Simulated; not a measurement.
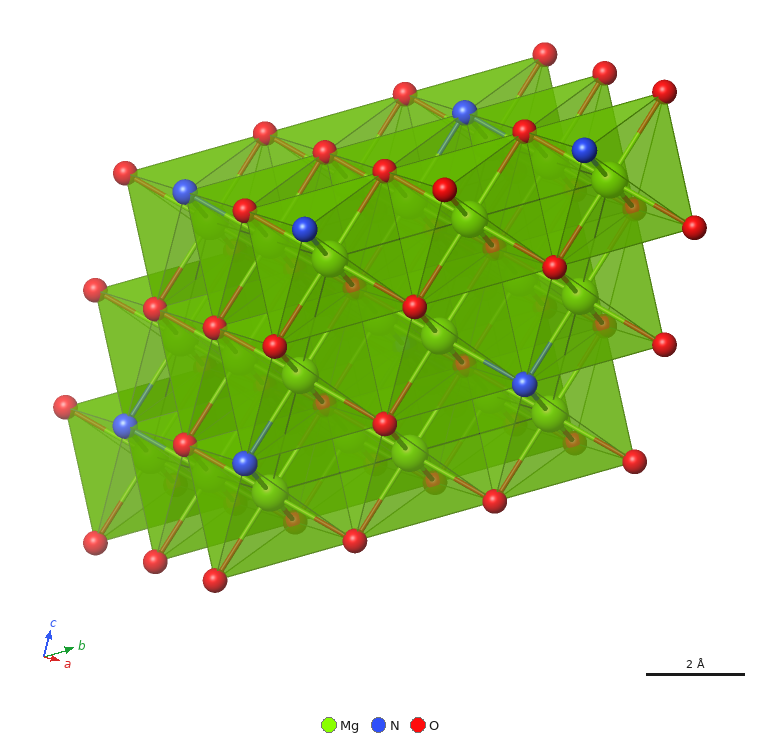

**Figure 1.** The structure as given in the input (polyhedral view of the cell of the calculation, seen slightly off an axis; polyhedra are completed across the faces of the cell).

Mg8NO7: single-point calculation (part 1 of 2)

Mg8NO7 (defect cell, 16 atoms in the cell), computed with DFT, PBE, plane waves, PAW, spin-polarised.

The structure derives from a Materials Project entry. Figures and captions count atoms from 1; the log counts them from 0 in places.

**The program's output**
```
Engine: dft, x86_64-unknown-linux-gnu
Pseudopotentials: kind: paw
Pseudopotential: Mg, paw, valence charge 10, recommended cutoff 420 eV (normal), Mg.paw
Pseudopotential: N, paw, valence charge 5, recommended cutoff 420 eV (normal), N.paw
Pseudopotential: O, paw, valence charge 6, recommended cutoff 420 eV (normal), O.paw
Functional definition: PBE
  parameter kappa = 0.804
  parameter beta = 0.06672455060314922
  exchange = pbe_x(kappa = kappa, mu = beta*pi^2/3)
  correlation = pbe_c(beta = beta)
Crystal: 16 atoms, lattice volume = 153.921 Å³
Basis set: ecut = 420 eV, 2975 PW (Γ), exchange–correlation on 135×135×135 points (27 copies of the dense FFT grid, shifted against one another)
Bands: 81, of which v1, the nominal top of the filled ones, is band 64 counted from 1 (63 counted from 0)
Symmetry: 48 space group operations
Space group: Fm-3m (ITA 225), of the structure as read, at distance tolerance 5.4e-5 Å
Magnetic group: BNS 225.116 (UNI 1618), of the structure as read, at distance tolerance 5.4e-5 Å
k-points: 3 of 8
Non-local potential: Mg, projectors of the file, l = 0: 3, l = 1: 2, l = 2: 1
Non-local potential: N, projectors of the file, l = 0: 2, l = 1: 2, l = 2: 1
Non-local potential: O, projectors of the file, l = 0: 2, l = 1: 2, l = 2: 1
PAW form: soft (Blöchl's): semilocal exchange-correlation on the pseudo side does not see the compensation charge
PAW one-centre angular grid: Mg, 110 points (default); XC on 64 Gauss nodes
PAW one-centre angular grid: N, 110 points (default); XC on 64 Gauss nodes
PAW one-centre angular grid: O, 110 points (default); XC on 64 Gauss nodes
Initial density: superposition of atomic densities (chi_scale 0.1, normalization cell, long waves kept (reshape's long-wave potential 0.04 eV rms))
Starting moments: Σ|m| = 1.001 μB on 7 of 16 sites
Initial wavefunctions: pseudopotential atomic-orbital guess
Functional: x = pbe(κ = 0.804, μ = 0.2195149727645171), c = pbe(β = 0.06672455060314922)
SCF iter   1: F=—  HF=-19767.990877 eV  |F-HF|=—  |Δ(HF+E_count)|=         —  Δρ=5.59e-2 (↑3.86e-2 ↓5.59e-2)  dr2=1.43e1  dr2_m=2.74e-1  M=0.177 μB ∫|m|=0.195 μB  β_m=0.30  ethr=3.10e-3  ⟨swp⟩=6.0  Hψ=2046  notcnv=0
preconditioner: auto → Resta (q_TF=auto, 2.642 Å⁻¹)  ε∞=3.4  [insulator: Δε(μ)=0.275 eV  Ē_g=15.337 eV  σ=0.010 eV  W_gap=0.79  n_scr=58 (ndim 8)  ℏωp=23.8 eV  f_vac=0.000  D(μ)=52.48/eV (n_scr^D=1242)  ε∞_Penn≈3.4]
spin=Collinear: Resta preconditioning applied to the charge; magnetization (m = ρ↑ − ρ↓) channel mixes plain (no charge-response kernel on spin).
SCF iter   2: F=—  HF=-19766.113209 eV  |F-HF|=—  |Δ(HF+E_count)|=    1.88e0  Δρ=3.18e-2 (↑1.96e-2 ↓3.18e-2)  dr2=2.24e0  dr2_m=1.33e-1  M=0.250 μB ∫|m|=0.259 μB  β_m=0.30  ethr=3.10e-3  ⟨swp⟩=2.3  Hψ=746  notcnv=0  defer=72
SCF iter   3: F=—  HF=-19766.038622 eV  |F-HF|=—  |Δ(HF+E_count)|=   7.46e-2  Δρ=2.17e-2 (↑1.36e-2 ↓2.17e-2)  dr2=1.09e0  dr2_m=6.65e-2  M=0.250 μB ∫|m|=0.258 μB  β_m=0.30  ethr=1.77e-3  ⟨swp⟩=2.0  Hψ=542  notcnv=0  defer=72
SCF iter   4: F=—  HF=-19766.180121 eV  |F-HF|=—  |Δ(HF+E_count)|=   1.41e-1  Δρ=7.23e-3 (↑7.23e-3 ↓5.20e-3)  dr2=4.43e-2  dr2_m=3.36e-2  M=0.250 μB ∫|m|=0.258 μB  β_m=0.30  ethr=8.58e-4  ⟨swp⟩=2.0  Hψ=782  notcnv=0  defer=72
SCF iter   5: F=—  HF=-19766.184312 eV  |F-HF|=—  |Δ(HF+E_count)|=   4.19e-3  Δρ=4.51e-3 (↑4.51e-3 ↓3.07e-3)  dr2=7.85e-3  dr2_m=1.69e-2  M=0.250 μB ∫|m|=0.259 μB  β_m=0.30  ethr=3.49e-5  ⟨swp⟩=2.0  Hψ=850  notcnv=0  defer=72
SCF iter   6: F=—  HF=-19766.188349 eV  |F-HF|=—  |Δ(HF+E_count)|=   4.04e-3  Δρ=2.88e-3 (↑2.88e-3 ↓2.24e-3)  dr2=1.91e-3  dr2_m=8.51e-3  M=0.250 μB ∫|m|=0.260 μB  β_m=0.30  ethr=6.18e-6  ⟨swp⟩=2.0  Hψ=898  notcnv=0  defer=72
SCF iter   7: F=—  HF=-19766.191006 eV  |F-HF|=—  |Δ(HF+E_count)|=   2.66e-3  Δρ=1.77e-3 (↑1.76e-3 ↓1.77e-3)  dr2=1.16e-4  dr2_m=4.30e-3  M=0.250 μB ∫|m|=0.261 μB  β_m=0.30  ethr=1.51e-6  ⟨swp⟩=2.2  Hψ=804  notcnv=0  defer=72
Mixer restart at iter 7: flushing history
spin-set hold released at iteration 7 (site moments contracting): the magnetisation degrees of freedom join the quasi-Newton model from the next iteration; the mixer history was flushed
SCF iter   8: F=—  HF=-19766.191447 eV  |F-HF|=—  |Δ(HF+E_count)|=   4.41e-4  Δρ=1.28e-3 (↑1.28e-3 ↓1.23e-3)  dr2=6.99e-5  dr2_m=2.18e-3  M=0.250 μB ∫|m|=0.261 μB  β_m=0.65  ethr=9.16e-8  ⟨swp⟩=2.0  Hψ=758  notcnv=0  defer=72
SCF iter   9: F=—  HF=-19766.192158 eV  |F-HF|=—  |Δ(HF+E_count)|=   7.10e-4  Δρ=3.46e-4 (↑3.46e-4 ↓3.18e-4)  dr2=6.48e-6  dr2_m=1.54e-4  M=0.271 μB ∫|m|=0.285 μB  β_m=0.82  ethr=5.51e-8  ⟨swp⟩=2.0  Hψ=827  notcnv=0  defer=72
SCF iter  10: F=—  HF=-19766.192442 eV  |F-HF|=—  |Δ(HF+E_count)|=   2.84e-4  Δρ=1.75e-3 (↑1.74e-3 ↓1.75e-3)  dr2=1.36e-5  dr2_m=4.29e-3  M=0.391 μB ∫|m|=0.402 μB  β_m=0.82  ethr=5.10e-9  ⟨swp⟩=2.7  Hψ=814  notcnv=0  defer=72
SCF iter  11: F=-19766.247949 eV  HF=-19766.196285 eV  |F-HF|=5.17e-2  |Δ(HF+E_count)|=   3.84e-3  Δρ=8.37e-3 (↑8.37e-3 ↓8.07e-3)  dr2=6.02e-4  dr2_m=9.52e-2  M=0.908 μB ∫|m|=0.913 μB  β_m=0.82  ethr=5.10e-9  ⟨swp⟩=3.2  Hψ=995  notcnv=0  defer=72
SCF iter  12: F=-19766.266958 eV  HF=-19766.208133 eV  |F-HF|=5.88e-2  |Δ(HF+E_count)|=   1.18e-2  Δρ=8.74e-3 (↑8.74e-3 ↓8.58e-3)  dr2=1.04e-4  dr2_m=1.06e-1  M=1.000 μB ∫|m|=1.008 μB  β_m=0.78  ethr=5.10e-9  ⟨swp⟩=3.3  Hψ=999  notcnv=0  defer=72
SCF iter  13: F=-19766.268960 eV  HF=-19766.222263 eV  |F-HF|=4.67e-2  |Δ(HF+E_count)|=   1.41e-2  Δρ=7.77e-3 (↑7.74e-3 ↓7.77e-3)  dr2=2.78e-4  dr2_m=8.49e-2  M=1.000 μB ∫|m|=1.011 μB  β_m=0.57  ethr=5.10e-9  ⟨swp⟩=3.3  Hψ=977  notcnv=0  defer=72
SCF iter  14: F=-19766.270660 eV  HF=-19766.235366 eV  |F-HF|=3.53e-2  |Δ(HF+E_count)|=   1.31e-2  Δρ=6.80e-3 (↑6.80e-3 ↓6.79e-3)  dr2=2.51e-4  dr2_m=6.51e-2  M=1.000 μB ∫|m|=1.015 μB  β_m=0.36  ethr=5.10e-9  ⟨swp⟩=3.2  Hψ=981  notcnv=0  defer=72
SCF iter  15: F=-19766.273431 eV  HF=-19766.255861 eV  |F-HF|=1.76e-2  |Δ(HF+E_count)|=   2.05e-2  Δρ=4.89e-3 (↑4.87e-3 ↓4.89e-3)  dr2=2.19e-4  dr2_m=3.36e-2  M=1.000 μB ∫|m|=1.025 μB  β_m=0.76  ethr=5.10e-9  ⟨swp⟩=4.0  Hψ=1031  notcnv=0  defer=69
SCF iter  16: F=-19766.274332 eV  HF=-19766.262279 eV  |F-HF|=1.21e-2  |Δ(HF+E_count)|=   6.42e-3  Δρ=4.10e-3 (↑4.07e-3 ↓4.10e-3)  dr2=2.11e-4  dr2_m=2.35e-2  M=1.000 μB ∫|m|=1.030 μB  β_m=0.88  ethr=5.10e-9  ⟨swp⟩=3.0  Hψ=909  notcnv=0  defer=69
SCF iter  17: F=-19766.276018 eV  HF=-19766.273324 eV  |F-HF|=2.69e-3  |Δ(HF+E_count)|=   1.10e-2  Δρ=2.10e-3 (↑2.10e-3 ↓1.98e-3)  dr2=4.07e-4  dr2_m=5.79e-3  M=1.000 μB ∫|m|=1.042 μB  β_m=0.94  ethr=5.10e-9  ⟨swp⟩=4.0  Hψ=1100  notcnv=0  defer=69
SCF iter  18: F=-19766.276460 eV  HF=-19766.275066 eV  |F-HF|=1.39e-3  |Δ(HF+E_count)|=   1.74e-3  Δρ=1.22e-3 (↑1.22e-3 ↓7.92e-4)  dr2=8.19e-4  dr2_m=1.17e-3  M=1.000 μB ∫|m|=1.058 μB  β_m=0.92  ethr=5.10e-9  ⟨swp⟩=3.5  Hψ=1091  notcnv=0  defer=69
SCF iter  19: F=-19766.277013 eV  HF=-19766.276800 eV  |F-HF|=2.13e-4  |Δ(HF+E_count)|=   1.73e-3  Δρ=5.37e-4 (↑4.26e-4 ↓5.37e-4)  dr2=1.22e-4  dr2_m=2.97e-4  M=1.000 μB ∫|m|=1.067 μB  β_m=0.96  ethr=5.10e-9  ⟨swp⟩=3.8  Hψ=1043  notcnv=0  defer=69
SCF iter  20: F=-19766.277049 eV  HF=-19766.277097 eV  |F-HF|=4.86e-5  |Δ(HF+E_count)|=   2.97e-4  Δρ=1.12e-4 (↑8.04e-5 ↓1.12e-4)  dr2=5.50e-5  dr2_m=5.17e-7  M=1.000 μB ∫|m|=1.066 μB  β_m=0.77  ethr=5.10e-9  ⟨swp⟩=3.0  Hψ=950  notcnv=0  defer=69
SCF iter  21: F=-19766.277084 eV  HF=-19766.277084 eV  |F-HF|=1.22e-7  |Δ(HF+E_count)|=   1.30e-5  Δρ=1.66e-5 (↑1.49e-5 ↓1.66e-5)  dr2=6.20e-7  dr2_m=1.23e-7  M=1.000 μB ∫|m|=1.066 μB  β_m=0.80  ethr=5.10e-9  ⟨swp⟩=2.5  Hψ=678  notcnv=0  defer=69
SCF iter  22: F=-19766.277084 eV  HF=-19766.277084 eV  |F-HF|=1.73e-7  |Δ(HF+E_count)|=   2.66e-7  Δρ=8.42e-6 (↑8.42e-6 ↓6.86e-6)  dr2=2.67e-7  dr2_m=1.21e-8  M=1.000 μB ∫|m|=1.066 μB  β_m=0.71  ethr=4.88e-10  ⟨swp⟩=2.0  Hψ=604  notcnv=0  defer=69
SCF iter  23: F=-19766.277084 eV  HF=-19766.277084 eV  |F-HF|=4.02e-9  |Δ(HF+E_count)|=   2.29e-8  Δρ=1.21e-6 (↑1.02e-6 ↓1.21e-6)  dr2=3.72e-9  dr2_m=1.97e-10  M=1.000 μB ∫|m|=1.066 μB  ethr=7.87e-11  ⟨swp⟩=9.8  Hψ=2252  notcnv=0
SCF 1 converged in 23 iterations: F = -19766.277084 eV  dr2 = 3.72e-9
  greatest PAW one-centre occupation: 1.000 electrons in one spin orbital (limit 2), on the Mg atom at site 4 (counted from 0), in its partial waves of l = 0
```

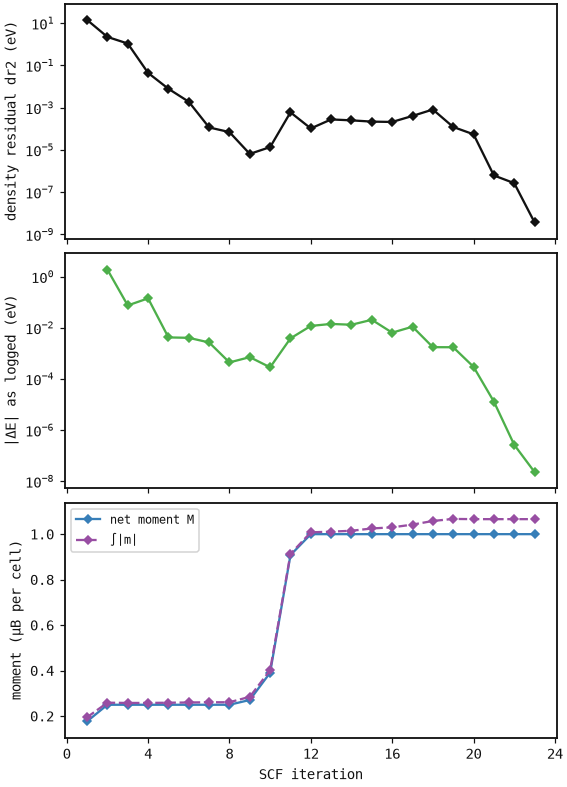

**Figure 2.** Convergence of the self-consistent field: density residual dr2, size of the energy change and magnetic moment against the SCF iteration. The residual falls unevenly and jumps up by a factor of two or more 4 times on the way down. The net moment goes from 0.2 to 1.0 μB per cell.

```
at 8 of the mixer's solves, the last at iteration 17, it left a direction of its history that read negative out of its fit and stepped the other way along it
SCF converged after 23 iterations
Magnetization: 1.0000 μB (64.0000 up, 63.0000 down)
Absolute magnetization: 1.0654 μB (∫|ρ↑−ρ↓|, with the PAW one-centre terms)
Spin contamination: 0.0032 ħ² per cell (⟨S²⟩ above its minimum at these occupations)
Per-site moments (μB) at R_I (Å): [(0.0017674859165957145, 0.8728344881973232), (0.0017674859165960602, 0.8728344881973232), (-0.00046938798547070014, 0.8773028664675), (0.0017674859165960463, 0.8728344881973232), (0.0017674859165957124, 0.8728344881973229), (-0.0004693879854703475, 0.8773028664674998), (0.0017674859165957527, 0.8728344881973232), (0.0017674859165960322, 0.8728344881973232), (0.5841473498932426, 0.8817712447376769), (0.04586596499029993, 0.8773028664675), (0.04586596499030018, 0.8773028664675), (0.04586596499030001, 0.8773028664675), (0.04586596499030002, 0.8773028664675), (0.045865964990300004, 0.8773028664675), (0.04586596499030003, 0.8773028664674998), (-0.0003405407777979724, 0.8728344881973229)]
Free energy (F): -19766.277084 eV
Harris-Foulkes:  -19766.277084 eV  (|F-HF|=4.02e-9)
Internal energy: -19766.274403 eV  (E = F + TS)
E sigma→0 (E₀):  -19766.275744 eV
Entropy (-TS):   -0.002681 eV (-0.168 meV/atom)
Fermi energy:    8.746795 eV
--- Per-component energies (eV) ---
  E_band       = -2377.272328
  E_kinetic    = 1994.531793
  E_local      = -12869.974882  (includes V_loc(G=0)·N_el)
  E_nonlocal   = 1140.668281
  E_hartree    = 4449.557304
  E_xc         = -825.636467
  E_vxc        = -1057.602615  (∫ρ·V_xc dr)
  E_paw        = -3569.304804  (= ΣΔE_a)
  E_vpaw       = -484.025462  (= ΣTr[D̂ρ^β])
  E_aug_tail   = 0.017402  (compensation charges beyond the density's cutoff)
  E_ewald      = -10086.133030
  E_smearing   = -0.002681  (= −TS)
  E_closure    = -0.000000  (closes the sum)
  Σ components = -19766.277084   (vs F -19766.277084, Δ=0.00e0)
```

Time and hardware: the run behind this (16 atoms in its input) took 13 s on 4 threads of Intel Xeon at 2.5 GHz (Skylake/Cascade Lake), with a peak memory of 0.59 GiB. Launch command: `dft run input.yaml --threads 4 --pin off --max-ram 10240MiB --backend cpu --events-out ev --progress --plain --runs-dir out`. The host was shared, and the program was a development build.
